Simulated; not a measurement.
# Phonons of LiF

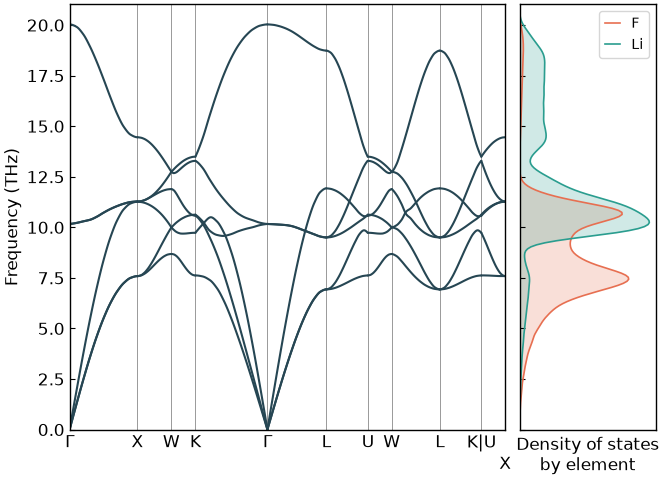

Griceite (LiF), cubic, space group Fm3̄m (No. 225), a = 3.907 Å. The phonons were computed with LDA from displaced atoms in supercells that cover an 8 × 8 × 8 mesh of wavevectors (a plane-wave cutoff of 420 eV and 8 × 8 × 8 k-points for the unit cell), at the computed lattice constants. The density of states is smoothed a little.

With two atoms in the primitive cell there are six branches, three of them acoustic. On the lines shown the spectrum ends at 20.03 THz, at Γ. In the lowest 30 % of the frequency range F has 79 % of the density of states, in the highest quarter Li has 89 %. At 300 K the thermal energy kT corresponds to 6.25 THz; the harmonic heat capacity then reaches 79 % of the classical 3R per mole of atoms. Close to Γ the long-range electric field of the longitudinal optical vibrations matters: towards X the highest mode starts at 20.03 THz, while without that field no zone-centre mode would lie above 10.16 THz.

Measured cost: 81 s on 1 × NVIDIA GB200 with 18 threads of Arm Neoverse V2, shared host (finite-displacement phonons and thermal conductivity, LDA, LiF, 2 atoms in the unit cell, k-mesh 8×8×8, cutoff 420 eV, q-mesh 8×8×8, third-order supercell 4×4×4, dense mesh 27×27×27).
